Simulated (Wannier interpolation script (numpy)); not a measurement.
# Where the Berry curvature of LiPt sits

LiPt in the hexagonal space group P6̄m2, a = 2.728 Å and c = 4.226 Å. The curvature comes from a PBE run with spin–orbit coupling in the unnamed code, interpolated by Wannier functions on 6 × 6 × 3 k-points. The map shows the z component of the Berry curvature of the filled states on the plane through Γ at right angles to z, over one repeat of the reciprocal lattice. Here x lies along a and z along c.

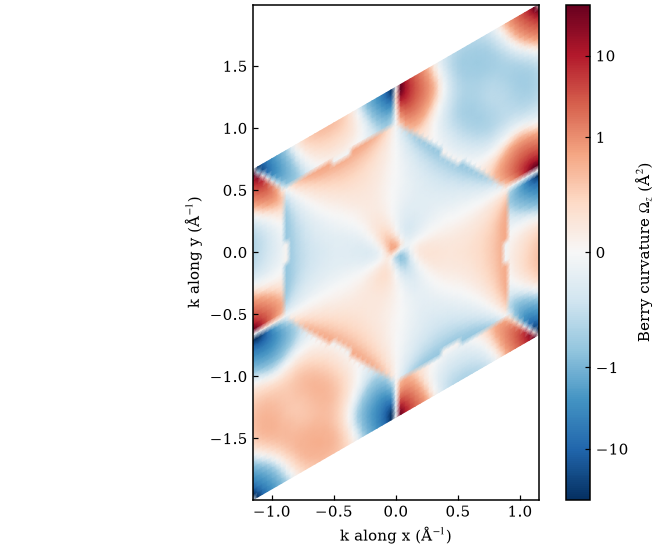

The curvature is very uneven: 3 % of the points hold half of its total size. Sampled on 61 × 61 points, the values run from −42 to 42 Å², and the colour scale is logarithmic away from zero. The points lie 0.044 Å⁻¹ apart; finer structure doesn't show, so thin lines can break up into dashes, and the extremes depend on the spacing. Large values arise where a filled and an empty band nearly touch. Without magnetism the curvature is odd in k and cancels over the whole zone. It shows only where the crystal lacks a centre of inversion.

Unless a measurement is named, the values are calculated.

Cost of the run (Wannier interpolation script, sums over meshes up to 108×108×54, PBE, spin-orbit, LiPt, 2 atoms, k-mesh 6×6×3, cutoff 420 eV): 67 s of wall time on 2 threads of Arm Neoverse V2, shared host. The earlier runs whose files it reads are not counted.
